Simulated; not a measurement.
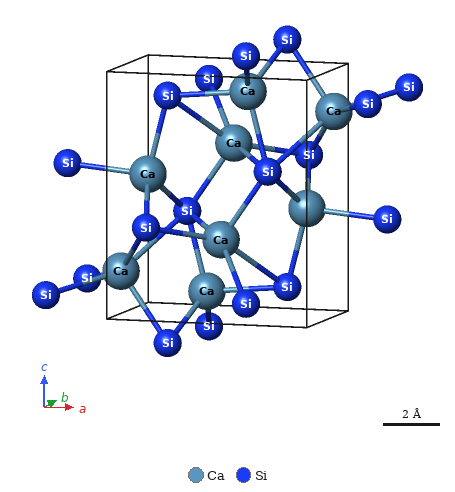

Figure 1. The structure as given in the input (ball-and-stick view of the cell of the calculation, seen slightly off an axis; bonded neighbours outside the cell are drawn too).

Field-gradient calculation, with input and output: Ca2Si (part 1 of 2)

- system: Ca2Si (12 atoms in the cell)
- method: DFT, r2SCAN, plane-wave PAW, default files, scalar-relativistic, no spin polarisation

It belongs to a series of runs on one base structure; here: functional r2SCAN at the relaxed positions.

The program's output
```
Engine: dft, aarch64-unknown-linux-gnu
Pseudopotentials: kind: paw
Pseudopotential: Ca, paw, valence charge 10, recommended cutoff 500 eV (meta_gga), Ca.paw
Pseudopotential: Si, paw, valence charge 4, recommended cutoff 500 eV (meta_gga), Si.paw
Functional definition: r2SCAN
  parameter k0 = 0.174
  parameter k1 = 0.065
  parameter a1 = 4.9479
  exchange = r2scan_x(k0 = k0, k1 = k1, a1 = a1)
  correlation = r2scan_c
Crystal: 12 atoms, lattice volume = 331.560 Å³
Basis set: ecut = 500 eV, 8439 PW (Γ), exchange–correlation on 240×144×288 points (64 copies of the dense FFT grid, shifted against one another)
Bands: 60, of which v1, the nominal top of the filled ones, is band 48 counted from 1 (47 counted from 0)
Symmetry: 8 space group operations
Space group: Pnma (ITA 62), of the structure as read, at distance tolerance 6.9e-5 Å
k-points: 24 of 72
Non-local potential: Ca, projectors of the file, l = 0: 3, l = 1: 2, l = 2: 2
Non-local potential: Si, projectors of the file, l = 0: 2, l = 1: 2, l = 2: 2
PAW form: soft (Blöchl's): semilocal exchange-correlation on the pseudo side does not see the compensation charge
PAW frozen core: Ca, regenerated for the run's functional (the file was generated under x = pbe(κ = 0.804, μ = 0.2195149727645171), c = pbe(β = 0.06672455060314922))
PAW frozen core: Si, regenerated for the run's functional (the file was generated under x = pbe(κ = 0.804, μ = 0.2195149727645171), c = pbe(β = 0.06672455060314922))
PAW one-centre angular grid: Ca, 302 points (default); XC on 160 Gauss nodes
PAW one-centre angular grid: Si, 302 points (default); XC on 160 Gauss nodes
Initial density: superposition of atomic densities (neutral atoms: chi_scale 0, normalization atom), corrected by the library's trained network
Initial wavefunctions: pseudopotential atomic-orbital guess
Functional: x = r2scan, c = r2scan; τ floored in thin density (d = 2e-4 eV/Å³)
SCF iter   1: F=—  HF=-17135.838872 eV  |F-HF|=—  |Δ(HF+E_count)|=         —  Δρ=5.72e-3  dr2=1.69e-1  dr2_τ=3.40e-2  ethr=1.77e-3  ⟨swp⟩=11.7  Hψ=7193  notcnv=0  defer=2
preconditioner: auto → Resta (q_TF=auto, 2.219 Å⁻¹)  ε∞=6.9  [insulator: Δε(μ)=0.510 eV  Ē_g=4.736 eV  σ=0.010 eV  W_gap=1.00  n_scr=68 (ndim 8)  ℏωp=11.5 eV  f_vac=0.000  D(μ)=0.00/eV (n_scr^D=0)  ε∞_Penn≈6.9]
SCF iter   2: F=—  HF=-17136.190576 eV  |F-HF|=—  |Δ(HF+E_count)|=   3.52e-1  Δρ=3.15e-3  dr2=5.91e-2  dr2_τ=6.10e-4  ethr=1.76e-4  ⟨swp⟩=4.0  Hψ=3095  notcnv=0  defer=126
SCF iter   3: F=—  HF=-17136.185085 eV  |F-HF|=—  |Δ(HF+E_count)|=   5.49e-3  Δρ=5.90e-4  dr2=1.36e-3  dr2_τ=1.56e-4  ethr=6.16e-5  ⟨swp⟩=3.2  Hψ=2215  notcnv=0  defer=126
SCF iter   4: F=—  HF=-17136.186007 eV  |F-HF|=—  |Δ(HF+E_count)|=   9.22e-4  Δρ=2.33e-4  dr2=2.96e-4  dr2_τ=5.11e-6  ethr=1.42e-6  ⟨swp⟩=2.0  Hψ=1860  notcnv=0  defer=126
SCF iter   5: F=—  HF=-17136.186138 eV  |F-HF|=—  |Δ(HF+E_count)|=   1.31e-4  Δρ=4.71e-5  dr2=1.53e-5  dr2_τ=5.19e-7  ethr=3.08e-7  ⟨swp⟩=2.0  Hψ=1841  notcnv=0  defer=126
SCF iter   6: F=—  HF=-17136.186248 eV  |F-HF|=—  |Δ(HF+E_count)|=   1.10e-4  Δρ=1.55e-5  dr2=1.17e-6  dr2_τ=6.14e-8  ethr=1.60e-8  ⟨swp⟩=2.1  Hψ=1795  notcnv=0  defer=126
SCF iter   7: F=—  HF=-17136.186249 eV  |F-HF|=—  |Δ(HF+E_count)|=   1.06e-6  Δρ=4.92e-6  dr2=1.13e-7  dr2_τ=7.08e-9  ethr=1.22e-9  ⟨swp⟩=2.0  Hψ=2286  notcnv=0  defer=126
SCF iter   8: F=-17136.186249 eV  HF=-17136.186249 eV  |F-HF|=3.17e-9  |Δ(HF+E_count)|=   5.62e-8  Δρ=1.03e-6  dr2=4.02e-9  dr2_τ=2.27e-10  ethr=1.04e-10  ⟨swp⟩=16.2  Hψ=9742  notcnv=0
SCF 1 converged in 8 iterations: F = -17136.186249 eV  dr2 = 4.02e-9
  greatest PAW one-centre occupation: 0.995 electrons in one spin orbital (limit 2), on the Ca atom at site 3 (counted from 0), in its partial waves of l = 0
SCF converged after 8 iterations
Free energy (F): -17136.186249 eV
Harris-Foulkes:  -17136.186249 eV  (|F-HF|=3.17e-9)
Internal energy: -17136.186249 eV  (E = F + TS)
E sigma→0 (E₀):  -17136.186249 eV
Fermi energy:    6.815970 eV
--- Per-component energies (eV) ---
  E_band       = -1242.007580
  E_kinetic    = 2376.794210
  E_local      = -6285.359675  (includes V_loc(G=0)·N_el)
  E_nonlocal   = 604.868241
  E_hartree    = 2101.522270
  E_xc         = -1295.426344
  E_vxc        = -1741.629580  (∫ρ·V_xc dr)
  E_paw        = -8987.672051  (= ΣΔE_a)
  E_vpaw       = -499.308394  (= ΣTr[D̂ρ^β])
  E_aug_tail   = -0.000014  (compensation charges beyond the density's cutoff)
  E_vtau       = 99.582981  (kinetic-family band-sum trace: ∫τ·v_τ [+ j·A + Jᵃ·Aᵃ] dr)
  E_ewald      = -5648.841831
  E_core_change = -2.071054  (= ΣΔE_core)
  E_smearing   = -0.000000  (= −TS)
  E_closure    = -0.000000  (closes the sum)
  Σ components = -17136.186249   (vs F -17136.186249, Δ=0.00e0)
--- Forces (eV/Å), atoms counted from 1 ---
  atom   1  Ca     0.00569896    -0.00000000     0.01247569
  atom   2  Ca    -0.00569896     0.00000000    -0.01247569
  atom   3  Ca     0.00569896     0.00000000    -0.01247569
  atom   4  Ca    -0.00569896    -0.00000000     0.01247569
  atom   5  Ca    -0.00064273    -0.00000000     0.00270166
  atom   6  Ca     0.00064273     0.00000000    -0.00270166
  atom   7  Ca    -0.00064273    -0.00000000    -0.00270166
  atom   8  Ca     0.00064273     0.00000000     0.00270166
  atom   9  Si     0.01243034     0.00000000    -0.02374116
  atom  10  Si    -0.01243034    -0.00000000     0.02374116
  atom  11  Si     0.01243034     0.00000000     0.02374116
  atom  12  Si    -0.01243034    -0.00000000    -0.02374116
  max |Σ_I F_I| component: 3.47e-18 eV/Å
--- Stress (GPa, compression-positive) ---
       -0.032008       0.000000       0.000000
        0.000000      -0.345247       0.000000
        0.000000       0.000000      -0.113478
  P = ⅓ Tr σ = -0.1636 GPa (-1.636 kbar)
--- PAW observables at the nuclei: V_zz in 10²¹ V/m², potentials from the cell's mean, atoms counted from 1 ---
  atom   1  Ca V_zz =    +1.343270   η = 0.0932   by run symmetry: allowed   C_q = -1.3252 MHz
            electrostatic potential = -2212.179373 V   contact ρ = 41206.943886 e/Å³
  atom   2  Ca V_zz =    +1.343270   η = 0.0932   by run symmetry: allowed   C_q = -1.3252 MHz
            electrostatic potential = -2212.179373 V   contact ρ = 41206.943886 e/Å³
  atom   3  Ca V_zz =    +1.343270   η = 0.0932   by run symmetry: allowed   C_q = -1.3252 MHz
            electrostatic potential = -2212.179373 V   contact ρ = 41206.943886 e/Å³
  atom   4  Ca V_zz =    +1.343270   η = 0.0932   by run symmetry: allowed   C_q = -1.3252 MHz
            electrostatic potential = -2212.179373 V   contact ρ = 41206.943886 e/Å³
  atom   5  Ca V_zz =    +1.022479   η = 0.4281   by run symmetry: allowed   C_q = -1.0087 MHz
            electrostatic potential = -2211.498873 V   contact ρ = 41205.953490 e/Å³
  atom   6  Ca V_zz =    +1.022479   η = 0.4281   by run symmetry: allowed   C_q = -1.0087 MHz
            electrostatic potential = -2211.498873 V   contact ρ = 41205.953490 e/Å³
  atom   7  Ca V_zz =    +1.022479   η = 0.4281   by run symmetry: allowed   C_q = -1.0087 MHz
            electrostatic potential = -2211.498873 V   contact ρ = 41205.953490 e/Å³
  atom   8  Ca V_zz =    +1.022479   η = 0.4281   by run symmetry: allowed   C_q = -1.0087 MHz
            electrostatic potential = -2211.498873 V   contact ρ = 41205.953490 e/Å³
  atom   9  Si V_zz =    +0.463100   η = 0.4946   by run symmetry: allowed
            electrostatic potential = -1358.743732 V   contact ρ = 12790.561188 e/Å³
  atom  10  Si V_zz =    +0.463100   η = 0.4946   by run symmetry: allowed
            electrostatic potential = -1358.743732 V   contact ρ = 12790.561188 e/Å³
  atom  11  Si V_zz =    +0.463100   η = 0.4946   by run symmetry: allowed
            electrostatic potential = -1358.743732 V   contact ρ = 12790.561188 e/Å³
  atom  12  Si V_zz =    +0.463100   η = 0.4946   by run symmetry: allowed
            electrostatic potential = -1358.743732 V   contact ρ = 12790.561188 e/Å³
--- Band table (eV; the first three rows and the last of 24) ---
  k-point 0: bands = ["-36.4985", "-36.4946", "-36.4945", "-36.4913", "-35.9448", "-35.9444", "-35.9319", "-35.9318", "-16.6853", "-16.6770", "-16.6646", "-16.6514", "-16.6430", "-16.6313", "-16.6267", "-16.6068", "-16.6032", "-16.5907", "-16.5895", "-16.5822", "-16.1738", "-16.1624", "-16.1356", "-16.1228", "-16.1104", "-16.1092", "-16.0805", "-16.0775", "-16.0743", "-16.0724", "-16.0656", "-16.0636", "-1.0637", "-0.1637", "-0.1054", "-0.0481", "3.8352", "3.8864", "4.5427", "5.1099", "5.1979", "5.7042", "5.7277", "5.8885", "5.9301", "5.9372", "6.1252", "6.5619", "7.0701", "7.8806", "8.0663", "8.1206", "8.2601", "8.5611", "8.5723", "8.5843", "8.9580", "8.9898", "9.0991", "9.2050"]
  k-point 1: bands = ["-36.4979", "-36.4964", "-36.4929", "-36.4917", "-35.9447", "-35.9445", "-35.9319", "-35.9318", "-16.6861", "-16.6821", "-16.6615", "-16.6567", "-16.6340", "-16.6302", "-16.6229", "-16.6141", "-16.5975", "-16.5919", "-16.5891", "-16.5848", "-16.1709", "-16.1652", "-16.1326", "-16.1262", "-16.1103", "-16.1096", "-16.0795", "-16.0781", "-16.0725", "-16.0699", "-16.0683", "-16.0655", "-0.9087", "-0.5222", "-0.0124", "0.0197", "4.0222", "4.2878", "4.5324", "4.7038", "5.1014", "5.2190", "5.7684", "5.8675", "5.9934", "6.0468", "6.0902", "6.4302", "7.3517", "7.8459", "8.2237", "8.2888", "8.4275", "8.4364", "8.4531", "8.7562", "8.8957", "9.0167", "9.0972", "9.1095"]
  k-point 2: bands = ["-36.4981", "-36.4948", "-36.4942", "-36.4914", "-35.9439", "-35.9436", "-35.9327", "-35.9327", "-16.6824", "-16.6786", "-16.6686", "-16.6540", "-16.6425", "-16.6361", "-16.6240", "-16.6060", "-16.6057", "-16.5946", "-16.5906", "-16.5823", "-16.1740", "-16.1615", "-16.1393", "-16.1368", "-16.1077", "-16.1022", "-16.0823", "-16.0816", "-16.0681", "-16.0671", "-16.0667", "-16.0635", "-0.9271", "-0.1100", "-0.0681", "-0.0097", "3.9873", "4.0208", "4.6208", "5.2038", "5.3053", "5.3432", "5.3779", "5.4158", "5.6892", "5.6966", "5.9342", "6.4641", "7.7348", "7.7705", "8.0551", "8.0738", "8.2105", "8.3517", "8.5413", "8.8759", "9.0310", "9.1481", "9.2833", "9.3174"]
  k-point 23: bands = ["-36.4943", "-36.4943", "-36.4943", "-36.4943", "-35.9382", "-35.9382", "-35.9382", "-35.9382", "-16.6751", "-16.6751", "-16.6751", "-16.6751", "-16.6227", "-16.6227", "-16.6227", "-16.6227", "-16.6043", "-16.6043", "-16.6043", "-16.6043", "-16.1629", "-16.1629", "-16.1629", "-16.1629", "-16.0878", "-16.0878", "-16.0878", "-16.0878", "-16.0638", "-16.0638", "-16.0638", "-16.0638", "-0.0367", "-0.0367", "-0.0367", "-0.0367", "3.9615", "3.9615", "3.9615", "3.9615", "5.4486", "5.4486", "5.4486", "5.4486", "5.9036", "5.9036", "5.9036", "5.9036", "7.8617", "7.8617", "7.8617", "7.8617", "8.1396", "8.1396", "8.1396", "8.1396", "9.1819", "9.1819", "9.1819", "9.1819"]
--- Löwdin populations: 12 sites ---
  site symbol       q [e]
     0     Ca      8.5668
     1     Ca      8.5668
     2     Ca      8.5668
     3     Ca      8.5668
     4     Ca      8.5932
     5     Ca      8.5932
     6     Ca      8.5932
     7     Ca      8.5932
     8     Si      6.1994
     9     Si      6.1994
    10     Si      6.1994
    11     Si      6.1994
  spilling = 0.026689 (of n_electrons = 96.000000)
```

File populations.tsv
```
# site	symbol	l	j	q
# orbitals = lowdin
# n_electrons = 96.000000
# spilling = 0.026689
0	Ca	0_3S	-	1.985243
0	Ca	0_4S	-	0.589144
0	Ca	1_3P	-	5.992421
1	Ca	0_3S	-	1.985243
1	Ca	0_4S	-	0.589144
1	Ca	1_3P	-	5.992421
2	Ca	0_3S	-	1.985243
2	Ca	0_4S	-	0.589144
2	Ca	1_3P	-	5.992421
3	Ca	0_3S	-	1.985243
3	Ca	0_4S	-	0.589144
3	Ca	1_3P	-	5.992421
4	Ca	0_3S	-	1.988555
4	Ca	0_4S	-	0.610361
4	Ca	1_3P	-	5.994292
5	Ca	0_3S	-	1.988555
5	Ca	0_4S	-	0.610361
5	Ca	1_3P	-	5.994292
6	Ca	0_3S	-	1.988555
6	Ca	0_4S	-	0.610361
6	Ca	1_3P	-	5.994292
7	Ca	0_3S	-	1.988555
7	Ca	0_4S	-	0.610361
7	Ca	1_3P	-	5.994292
8	Si	0_3S	-	1.675862
8	Si	1_3P	-	4.523579
9	Si	0_3S	-	1.675862
9	Si	1_3P	-	4.523579
10	Si	0_3S	-	1.675862
10	Si	1_3P	-	4.523579
11	Si	0_3S	-	1.675862
11	Si	1_3P	-	4.523579
```

The run behind this (12 atoms in its input) took 94 s of wall time on one thread of Arm Neoverse V2, with a peak memory of 1.3 GiB. Command: `dft run input.yaml --threads 1 --pin off --max-ram 3072MiB --backend cpu --events-out ev --progress --plain --runs-dir out`. The host was shared with other jobs. The program was a development build.
